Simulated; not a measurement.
# V_O (site 1) in Na2W4O13 (P-1), charge +1

Aim: the structure, spin and electronic states of V_O (site 1) in Na2W4O13 (P-1) with charge +1. The model is a cell of 38 host atoms with 1 O taken out.

Main program and level: unnamed code; plane-wave PAW DFT, LDA; relaxation and single points of a defect supercell at fixed charge in a uniform background.

### 1. Set-up

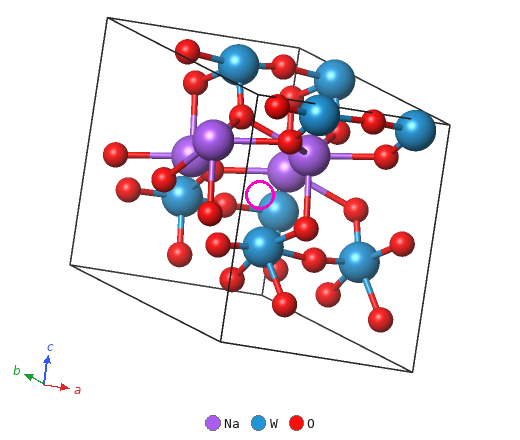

The cell as given, slightly off an axis (sodium purple, tungsten blue, oxygen red). A ring marks the centre wherever it is empty. Some periodic images of atoms are drawn too.

The cell holds 37 atoms: 4 Na, 8 W and 25 O. Its edges and angles: a = 7.611 Å, b = 8.211 Å, c = 8.289 Å, α = 95.0°, β = 102.9°, γ = 90.4°. It derives from Na2W4O13 (space group P-1). Nearest the centre at fractional (0.582, 0.507, 0.350): W23 at 1.75 Å, Na1 at 2.42 Å, Na20 at 2.45 Å, Na21 at 2.51 Å, O33 at 2.64 Å, O29 at 2.67 Å, O10 at 2.70 Å, O36 at 2.71 Å. The cell carries charge +1.

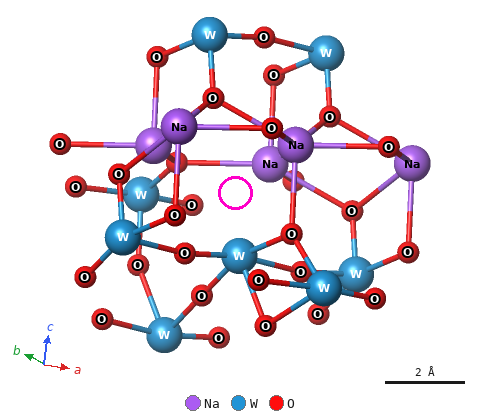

The atoms within 5 Å of the centre. A ring marks the centre wherever it is empty.

Screening for the image-charge correction: ε∞ = principal values (3.57, 4.49, 5.32), ε0 = principal values (7.80, 19.49, 22.37), computed on the host (DFPT, PBEsol, on the LDA cell), and a cell off the functional's own equilibrium shifts the ionic part.

The cell's shortest repeat is 7.6 Å.

The run is spin-polarised, with the moment locked to 1 μB.

### 2. Relaxation, LDA

The atoms start from small random displacements. Forces are taken at the zone centre alone. The cell holds 1 electron fewer than the neutral one, with a uniform background that keeps it neutral on the whole. The electron count is odd, so at least one spin is unpaired; this run locks the moment at 1 μB.

qp1_M1.relax/input.yaml reads:

```yaml
crystal:
  lattice:
    - [7.61054165, -0.00080631, 0.01226618]
    - [-0.05927364, 8.21030382, 0.05143984]
    - [-1.87032397, -0.78115705, 8.0372517]
  atoms:
    - { symbol: Na, position: [0.35378164, 0.68372226, 0.42360945] }
    - { symbol: Na, position: [0.14621836, 0.31627774, 0.57639055] }
    - { symbol: W, position: [0.47884127, 0.63466486, 0.82366381] }
    - { symbol: W, position: [0.02115873, 0.36533514, 0.17633619] }
    - { symbol: W, position: [0.42835413, 0.02737846, 0.80257753] }
    - { symbol: W, position: [0.07164587, 0.97262154, 0.19742247] }
    - { symbol: O, position: [0.4985603, 0.84508619, 0.99344898] }
    - { symbol: O, position: [0.30431908, 0.98662244, 0.1870884] }
    - { symbol: O, position: [0.21832823, 0.64586991, 0.84107816] }
    - { symbol: O, position: [0.28167177, 0.35413009, 0.15892184] }
    - { symbol: O, position: [0.0, 0.5, 0.0] }
    - { symbol: O, position: [0.41761455, 0.49303021, 0.64977918] }
    - { symbol: O, position: [0.08238545, 0.50696979, 0.35022082] }
    - { symbol: O, position: [0.41095621, 0.16306899, 0.65090105] }
    - { symbol: O, position: [0.07727198, 0.18468482, 0.31292556] }
    - { symbol: O, position: [0.19568092, 0.01337756, 0.8129116] }
    - { symbol: O, position: [0.0014397, 0.15491381, 0.00655102] }
    - { symbol: O, position: [0.08904379, 0.83693101, 0.34909895] }
    - { symbol: O, position: [0.42272802, 0.81531518, 0.68707444] }
    - { symbol: Na, position: [0.85378164, 0.68372226, 0.42360945] }
    - { symbol: Na, position: [0.64621836, 0.31627774, 0.57639055] }
    - { symbol: W, position: [0.97884127, 0.63466486, 0.82366381] }
    - { symbol: W, position: [0.52115873, 0.36533514, 0.17633619] }
    - { symbol: W, position: [0.92835413, 0.02737846, 0.80257753] }
    - { symbol: W, position: [0.57164587, 0.97262154, 0.19742247] }
    - { symbol: O, position: [0.9985603, 0.84508619, 0.99344898] }
    - { symbol: O, position: [0.80431908, 0.98662244, 0.1870884] }
    - { symbol: O, position: [0.71832823, 0.64586991, 0.84107816] }
    - { symbol: O, position: [0.78167177, 0.35413009, 0.15892184] }
    - { symbol: O, position: [0.5, 0.5, 0.0] }
    - { symbol: O, position: [0.91761455, 0.49303021, 0.64977918] }
    - { symbol: O, position: [0.91095621, 0.16306899, 0.65090105] }
    - { symbol: O, position: [0.57727198, 0.18468482, 0.31292556] }
    - { symbol: O, position: [0.69568092, 0.01337756, 0.8129116] }
    - { symbol: O, position: [0.5014397, 0.15491381, 0.00655102] }
    - { symbol: O, position: [0.58904379, 0.83693101, 0.34909895] }
    - { symbol: O, position: [0.92272802, 0.81531518, 0.68707444] }
  host:
    repeats: [2, 1, 1]
    atoms:
      - { symbol: Na, position: [0.70756327, 0.68372226, 0.42360945] }
      - { symbol: Na, position: [0.29243673, 0.31627774, 0.57639055] }
      # ... 17 more atoms of the perfect host
total_charge: 1
basis:
  ecutwfc: 420
  xc_grid: 2
hamiltonian:
  xc: lda
  pseudopotentials: { kind: paw, paw: { folder: soft_1 }, xc_functional: pbe }
kpoints:
  mp_grid: { grid: [1, 1, 1] }
magnetization:
  spin_polarized: true
  initial_magnetization: 1
  spin_locking: { lock_magnetization: hard }
scf:
  occupations: { method: fixed }
  max_iter: 80
output:
  forces: true
  charged_corrections:
    epsilon: [[5.31, 0.08, 0.03], [0.08, 4.49, -0.07], [0.03, -0.07, 3.58]]
    static_epsilon: [[22.11, 0.86, 0.22], [0.86, 19.52, -1.64], [0.22, -1.64, 8.04]]
    defect_position: [0.582385, 0.50697, 0.350221]
relax:
  f_tol: 0.01
  max_steps: 80
  random_displacement: { seed: 5233 }
checkpoint:
  write: "../qp1_M1.relax.run"
  compress: false
  write_wavefunctions: true
  write_every: 100000
```

Launch:

```
$ dft run input.yaml --threads 4 --pin off --max-ram 15073MiB --backend cpu --events-out ev --progress --plain --runs-dir out
```

Numbers of over 12 decimals in the logs are rounded to 6 here.

What it wrote:

```text
[... repeated set-up lines and file paths are left out, and long positions are rounded to six places ...]
Engine: dft, aarch64-unknown-linux-gnu
Pseudopotentials: kind: paw
Pseudopotential: Na, paw, valence charge 9, recommended cutoff 420 eV (normal), soft_1/Na.paw
Pseudopotential: W, paw, valence charge 14, recommended cutoff 420 eV (normal), soft_1/W.paw
Pseudopotential: O, paw, valence charge 6, recommended cutoff 420 eV (normal), soft_1/O.paw
Functional definition: SPW92
  exchange = slater_x
  correlation = pw_c
Crystal: 37 atoms, lattice volume = 502.701 Å³
Basis set: ecut = 420 eV, 9833 PW (Γ), exchange–correlation on 108×120×120 points (8 copies of the dense FFT grid, shifted against one another)
Bands: 186, of which v1, the nominal top of the filled ones, is band 149 counted from 1 (148 counted from 0)
Symmetry: 1 space group operations
k-points: 1
Non-local potential: Na, projectors of the file, l = 0: 3, l = 1: 2, l = 2: 1
Non-local potential: W, projectors of the file, l = 0: 3, l = 1: 2, l = 2: 2, l = 3: 1
Non-local potential: O, projectors of the file, l = 0: 2, l = 1: 2, l = 2: 1
PAW form: soft (Blöchl's): semilocal exchange-correlation on the pseudo side does not see the compensation charge
PAW frozen core: Na, regenerated for the run's functional, and the local potential with it (the file was generated under x = pbe(κ = 0.804, μ = 0.219515), c = pbe(β = 0.066725))
PAW frozen core: W, regenerated for the run's functional, and the local potential with it (the file was generated under x = pbe(κ = 0.804, μ = 0.219515), c = pbe(β = 0.066725))
PAW frozen core: O, regenerated for the run's functional, and the local potential with it (the file was generated under x = pbe(κ = 0.804, μ = 0.219515), c = pbe(β = 0.066725))
PAW one-centre angular grid: Na, 110 points (default); XC on 64 Gauss nodes
PAW one-centre angular grid: W, 590 points (default); XC on 64 Gauss nodes
PAW one-centre angular grid: O, 110 points (default); XC on 64 Gauss nodes
Initial density: superposition of atomic densities (chi_scale 0.1, normalization cell, long waves kept (reshape's long-wave potential 0.76 eV rms))
Starting moments: Σ|m| = 1 μB on 37 of 37 sites
Initial wavefunctions: pseudopotential atomic-orbital guess
Functional: x = slater, c = lda
SCF iter   1: F=—  HF=-100836.649259 eV  |F-HF|=—  |Δ(HF+E_count)|=         —  Δρ=6.03e-2 (↑5.77e-2 ↓6.03e-2)  dr2=9.53e1  dr2_m=1.12e-1  M=1.000 μB ∫|m|=1.049 μB  β_m=0.30  ethr=3.10e-3  ⟨swp⟩=4.0  Hψ=1055  notcnv=0  defer=68
preconditioner: auto → Resta (q_TF=auto, 2.499 Å⁻¹)  ε∞=4.5  [insulator: Δε(μ)=0.974 eV  Ē_g=12.519 eV  n_scr=130 (ndim 8)  ℏωp=23.5 eV  f_vac=0.072  ε∞_Penn≈4.5]
spin=Collinear: Resta preconditioning applied to the charge; magnetization (m = ρ↑ − ρ↓) channel mixes plain (no charge-response kernel on spin).
SCF iter   2: F=—  HF=-100819.109228 eV  |F-HF|=—  |Δ(HF+E_count)|=    1.75e1  Δρ=2.78e-2 (↑2.64e-2 ↓2.78e-2)  dr2=2.07e1  dr2_m=8.15e-2  M=1.000 μB ∫|m|=1.046 μB  β_m=0.39  ethr=3.10e-3  ⟨swp⟩=2.0  Hψ=631  notcnv=0  defer=69
SCF iter   3: F=—  HF=-100814.130713 eV  |F-HF|=—  |Δ(HF+E_count)|=    4.98e0  Δρ=1.40e-2 (↑1.38e-2 ↓1.40e-2)  dr2=4.24e0  dr2_m=2.86e-2  M=1.000 μB ∫|m|=1.061 μB  β_m=0.60  ethr=3.10e-3  ⟨swp⟩=2.5  Hψ=614  notcnv=0  defer=68
SCF iter   4: F=—  HF=-100812.648294 eV  |F-HF|=—  |Δ(HF+E_count)|=    1.48e0  Δρ=7.35e-3 (↑7.35e-3 ↓6.87e-3)  dr2=1.56e0  dr2_m=2.86e-3  M=1.000 μB ∫|m|=1.096 μB  β_m=0.56  ethr=1.43e-3  ⟨swp⟩=2.5  Hψ=587  notcnv=0  defer=69
SCF iter   5: F=—  HF=-100812.392308 eV  |F-HF|=—  |Δ(HF+E_count)|=   2.56e-1  Δρ=2.93e-3 (↑2.76e-3 ↓2.93e-3)  dr2=2.12e-1  dr2_m=6.82e-4  M=1.000 μB ∫|m|=1.105 μB  β_m=0.61  ethr=5.26e-4  ⟨swp⟩=2.0  Hψ=534  notcnv=0  defer=68
SCF iter   6: F=—  HF=-100812.351550 eV  |F-HF|=—  |Δ(HF+E_count)|=   4.08e-2  Δρ=1.41e-3 (↑1.41e-3 ↓1.38e-3)  dr2=5.07e-2  dr2_m=7.83e-5  M=1.000 μB ∫|m|=1.118 μB  β_m=0.66  ethr=7.13e-5  ⟨swp⟩=2.5  Hψ=545  notcnv=0  defer=71
SCF iter   7: F=—  HF=-100812.349249 eV  |F-HF|=—  |Δ(HF+E_count)|=   2.30e-3  Δρ=9.09e-4 (↑9.09e-4 ↓8.88e-4)  dr2=1.62e-2  dr2_m=3.04e-5  M=1.000 μB ∫|m|=1.121 μB  β_m=0.60  ethr=1.71e-5  ⟨swp⟩=2.0  Hψ=509  notcnv=0  defer=71
SCF iter   8: F=—  HF=-100812.348400 eV  |F-HF|=—  |Δ(HF+E_count)|=   8.49e-4  Δρ=2.64e-4 (↑2.64e-4 ↓2.53e-4)  dr2=1.41e-3  dr2_m=5.29e-6  M=1.000 μB ∫|m|=1.122 μB  β_m=0.64  ethr=5.44e-6  ⟨swp⟩=2.0  Hψ=487  notcnv=0  defer=71
SCF iter   9: F=—  HF=-100812.349059 eV  |F-HF|=—  |Δ(HF+E_count)|=   6.59e-4  Δρ=1.09e-4 (↑1.09e-4 ↓1.07e-4)  dr2=2.39e-4  dr2_m=9.11e-7  M=1.000 μB ∫|m|=1.122 μB  β_m=0.67  ethr=4.75e-7  ⟨swp⟩=2.0  Hψ=503  notcnv=0  defer=66
SCF iter  10: F=—  HF=-100812.349147 eV  |F-HF|=—  |Δ(HF+E_count)|=   8.81e-5  Δρ=6.97e-5 (↑6.81e-5 ↓6.97e-5)  dr2=9.12e-5  dr2_m=2.34e-7  M=1.000 μB ∫|m|=1.122 μB  β_m=0.62  ethr=8.06e-8  ⟨swp⟩=2.0  Hψ=507  notcnv=0  defer=66
SCF iter  11: F=—  HF=-100812.349157 eV  |F-HF|=—  |Δ(HF+E_count)|=   1.03e-5  Δρ=1.75e-5 (↑1.75e-5 ↓1.69e-5)  dr2=6.78e-6  dr2_m=4.31e-8  M=1.000 μB ∫|m|=1.122 μB  β_m=0.76  ethr=3.07e-8  ⟨swp⟩=2.0  Hψ=473  notcnv=0  defer=66
SCF iter  12: F=—  HF=-100812.349161 eV  |F-HF|=—  |Δ(HF+E_count)|=   3.79e-6  Δρ=1.32e-5 (↑1.32e-5 ↓1.29e-5)  dr2=3.37e-6  dr2_m=5.51e-9  M=1.000 μB ∫|m|=1.122 μB  β_m=0.68  ethr=8.42e-10  ⟨swp⟩=4.0  Hψ=1052  notcnv=0
SCF iter  13: F=-100812.349161 eV  HF=-100812.349161 eV  |F-HF|=6.27e-7  |Δ(HF+E_count)|=   1.08e-7  Δρ=6.76e-6 (↑6.73e-6 ↓6.76e-6)  dr2=1.02e-6  dr2_m=1.98e-9  M=1.000 μB ∫|m|=1.122 μB  ethr=8.42e-10  ⟨swp⟩=3.0  Hψ=873  notcnv=0
SCF 1 converged in 13 iterations: F = -100812.349161 eV  dr2 = 1.02e-6
  greatest PAW one-centre occupation: 1.000 electrons in one spin orbital (limit 2), on the W atom at site 3 (counted from 0), in its partial waves of l = 0
relax step   1: F+E_penalty+E_count = -100812.34916053 eV  Δ(F+E_penalty+E_count) = +0.000e0 eV  max|allowed force component| = 6.281e0 eV/Å  Δτ_max = 0.0000 Å  (13 SCF iters, dr2 threshold 2.50e-6 eV, accepted)
[... the SCF cycles and remarks between the steps are left out from here to the last step ...]
relax step   2: F+E_penalty+E_count = -100814.90213665 eV  Δ(F+E_penalty+E_count) = -2.553e0 eV  max|allowed force component| = 1.980e0 eV/Å  Δτ_max = 0.1914 Å  (8 SCF iters, dr2 threshold 1.00e-4 eV, accepted)
relax step   3: F+E_penalty+E_count = -100815.96408953 eV  Δ(F+E_penalty+E_count) = -1.062e0 eV  max|allowed force component| = 1.933e0 eV/Å  Δτ_max = 0.2000 Å  (9 SCF iters, dr2 threshold 1.00e-4 eV, accepted)
[...]
SCF 15 converged in 7 iterations: F = -100817.167223 eV  dr2 = 2.88e-8
relax step  15: F+E_penalty+E_count = -100817.16722281 eV  Δ(F+E_penalty+E_count) = -2.112e-4 eV  max|allowed force component| = 9.871e-3 eV/Å  Δτ_max = 0.0044 Å  (7 SCF iters, accepted)
NSCF: frozen V_eff on 1 k-points
the band table was solved once a step of the walk had ended and its energy, with any forces and stress, was formed, with the checks that follow a solve (1649 applications of the Hamiltonian). They found nothing against the state; [...]
SCF converged after 7 iterations
Stability checked in part: among states of this total moment the steps that led to this state did not find it unstable. No probe was made; neither looks for a lower state of another moment (fixed_total_moment; see scf.lower_state_search)
Magnetization: 1.0000 μB (149.0000 up, 148.0000 down)
Absolute magnetization: 1.1590 μB (∫|ρ↑−ρ↓|, with the PAW one-centre terms)
Spin contamination: 0.0011 ħ² per cell (⟨S²⟩ above its minimum at these occupations)
Per-site moments (μB) at R_I (Å): [(-4.2839098247953414e-5, 0.936275), (-6.465668272304711e-5, 0.941312), (0.081698, 0.718220), [... 34 left out ...]
Free energy (F): -100817.167223 eV
Harris-Foulkes:  -100817.167223 eV  (|F-HF|=4.31e-9)
Internal energy: -100817.167223 eV  (E = F + TS)
E sigma→0 (E₀):  -100817.167223 eV
Fermi energy:    7.148002 (↑ 7.148002, ↓ 5.713123) eV
--- Per-component energies (eV) ---
  E_band       = -3553.860573
  E_kinetic    = 7940.329659
  E_local      = -27178.076139  (includes V_loc(G=0)·N_el)
  E_nonlocal   = 2322.333020
  E_hartree    = 10222.716459
  E_xc         = -3989.681368
  E_vxc        = -4248.038608  (∫ρ·V_xc dr)
  E_paw        = -71481.509807  (= ΣΔE_a)
  E_vpaw       = -2835.863540  (= ΣTr[D̂ρ^β])
  E_aug_tail   = 0.021065  (compensation charges beyond the density's cutoff)
  E_ewald      = -18658.552703
  E_core_change = 5.252592  (= ΣΔE_core)
  E_smearing   = -0.000000  (= −TS)
  E_closure    = -0.000000  (closes the sum)
  E_deformation_potential = 14.407679  (in the stress; not in F)
  Σ components = -100817.167223   (vs F -100817.167223, Δ=0.00e0)
--- Forces (eV/Å), atoms counted from 1 ---
  atom   1  Na     0.00125219     0.00090721    -0.00002641
  atom   2  Na     0.00111176    -0.00132496     0.00287393
  atom   3  W     -0.00685654     0.00987145    -0.00349282
  atom   4  W     -0.00649260     0.00050754    -0.00156498
  atom   5  W      0.00036981    -0.00042799     0.00378581
  atom   6  W     -0.00088890     0.00032237    -0.00247470
  atom   7  O      0.00122680    -0.00109525     0.00197090
  atom   8  O      0.00098821    -0.00281712     0.00119798
  atom   9  O     -0.00022549     0.00071384     0.00198068
  atom  10  O      0.00460936    -0.00215473     0.00005195
  atom  11  O      0.00025720    -0.00318751     0.00436293
  atom  12  O      0.00107696    -0.00513327    -0.00185691
  atom  13  O     -0.00146598     0.00386787    -0.00238288
  atom  14  O     -0.00033742     0.00497877    -0.00535063
  atom  15  O     -0.00041605    -0.00021054    -0.00091220
  atom  16  O     -0.00446920    -0.00739905    -0.00002057
  atom  17  O     -0.00040665     0.00144568     0.00246998
  atom  18  O     -0.00095087     0.00067439     0.00149633
  atom  19  O     -0.00104373    -0.00084475     0.00591962
  atom  20  Na    -0.00026716     0.00161148    -0.00263278
  atom  21  Na    -0.00185255    -0.00027650     0.00096137
  atom  22  W     -0.00620409     0.00158567    -0.00279041
  atom  23  W      0.00184047     0.00040861    -0.00394927
  atom  24  W     -0.00020038     0.00326541     0.00309446
  atom  25  W      0.00359255    -0.00253969    -0.00434574
  atom  26  O      0.00218017    -0.00076669    -0.00320117
  atom  27  O     -0.00509659     0.00117438     0.00270802
  atom  28  O      0.00672388    -0.00105836     0.00335441
  atom  29  O      0.00218252    -0.00182939    -0.00095366
  atom  30  O      0.00158794    -0.00221892     0.00015050
  atom  31  O      0.00009410     0.00041974     0.00276784
  atom  32  O      0.00190221     0.00195935    -0.00317553
  atom  33  O     -0.00001804     0.00175376    -0.00094439
  atom  34  O      0.00210225    -0.00066193     0.00150335
  atom  35  O      0.00187893    -0.00306147     0.00090512
  atom  36  O     -0.00076653     0.00034372    -0.00057304
  atom  37  O      0.00299217     0.00122476    -0.00087134
  max |Σ_I F_I| component: 3.58e-5 eV/Å
--- Charged-cell corrections in eV (Makov–Payne, q = +1.000 e, ε = [[22.110, 0.860, 0.220], [0.860, 19.520, -1.640], [0.220, -1.640, 8.040]]) ---
  F (periodic)     = -100817.167223  (uncorrected; the corrections below are reported, never added to it)
  E_corr1          = +0.154630  (monopole, q²α_M/2ε̄L, of the cell on which ε is isotropic)
  F Makov-Payne    = -100817.012593  (F + E_corr1; no measured alignment; for a localised charge, not one spread in a band: unchecked)
  no potential alignment in this run, which stands beside a crystal: run the host's input off dft write-host-input, and read the two finished runs by dft place-levels (neither reads a slab, a wire or a sheet, whose cell leaves a vacuum)
--- Band table (eV) ---
  k-point 0 ↑: bands = ["-68.9812", "-68.8171", "-68.6263", "-68.5790", [... 178 left out ...] "13.3371", "13.4892", "13.6980", "13.8508"]
  k-point 0 ↓: bands = ["-68.9310", "-68.7521", "-68.5982", "-68.5706", [... 178 left out ...] "13.3591", "13.5091", "13.7115", "13.8652"]
--- Relaxed structure (15 steps of the walk, 13 accepted, 0 SCFs on fresh bases) ---
  F+E_penalty+E_count = -100817.16722281 eV   max|allowed force component| = 9.871e-3 eV/Å
  atoms:
    - { symbol: Na, position: [0.342628, 0.672258, 0.408385] }
    - { symbol: Na, position: [0.141019, 0.318172, 0.576475] }
    - { symbol: W, position: [0.461527, 0.619207, 0.812411] }
    - { symbol: W, position: [0.026745, 0.375267, 0.187826] }
    - { symbol: W, position: [0.427398, 0.012471, 0.779819] }
    - { symbol: W, position: [0.067066, 0.973379, 0.200409] }
    - { symbol: O, position: [0.494168, 0.839723, 0.992216] }
    - { symbol: O, position: [0.304810, 1.002690, 0.188480] }
    - { symbol: O, position: [0.215119, 0.646221, 0.845942] }
    - { symbol: O, position: [0.326864, 0.402357, 0.205664] }
    - { symbol: O, position: [-0.002293, 0.494745, 0.002896] }
    - { symbol: O, position: [0.427421, 0.486194, 0.632182] }
    - { symbol: O, position: [0.086946, 0.514651, 0.362422] }
    - { symbol: O, position: [0.395395, 0.147225, 0.628012] }
    - { symbol: O, position: [0.074875, 0.192300, 0.312778] }
    - { symbol: O, position: [0.206902, 0.008090, 0.832300] }
    - { symbol: O, position: [0.003134, 0.168034, 0.010151] }
    - { symbol: O, position: [0.094488, 0.843074, 0.356700] }
    - { symbol: O, position: [0.419896, 0.808094, 0.673143] }
    - { symbol: Na, position: [0.877624, 0.695003, 0.432199] }
    - { symbol: Na, position: [0.643764, 0.290836, 0.577438] }
    - { symbol: W, position: [0.959240, 0.628896, 0.822762] }
    - { symbol: W, position: [0.527628, 0.328898, 0.143844] }
    - { symbol: W, position: [0.934846, 0.031044, 0.806872] }
    - { symbol: W, position: [0.563360, 0.951332, 0.196248] }
    - { symbol: O, position: [1.000942, 0.847446, 1.002769] }
    - { symbol: O, position: [0.796315, 0.999340, 0.186550] }
    - { symbol: O, position: [0.713660, 0.656580, 0.859331] }
    - { symbol: O, position: [0.776736, 0.394680, 0.199078] }
    - { symbol: O, position: [0.493776, 0.468910, -0.027532] }
    - { symbol: O, position: [0.900082, 0.493318, 0.644950] }
    - { symbol: O, position: [0.913705, 0.160121, 0.650099] }
    - { symbol: O, position: [0.577797, 0.178651, 0.307810] }
    - { symbol: O, position: [0.697429, 0.016081, 0.829828] }
    - { symbol: O, position: [0.494539, 0.153793, -0.003769] }
    - { symbol: O, position: [0.589437, 0.800591, 0.333907] }
    - { symbol: O, position: [0.921641, 0.819946, 0.696716] }
```

The job ended after 56 s (4 threads of Arm Neoverse V1, shared host; peak memory 0.84 GiB; 3.6 min of CPU time).

(Continued in part 2 of 2.)

[Logs are printed without paths, hosts, clocks, repeated set-up lines and the standing remarks that a program may print on its own settings, such as how far it seeks lower states.]

[Hosts, paths, dates, database ids (printed as entryN), source tags and the programs' standing remarks are cut or masked in the printed files.]

[A defect's name tells the site on which it was built; relaxed atoms can leave that site.]

[For some hosts the program warned that the k-mesh of the response run may be too coarse for force constants and the static dielectric constant; such warnings are not shown here.]
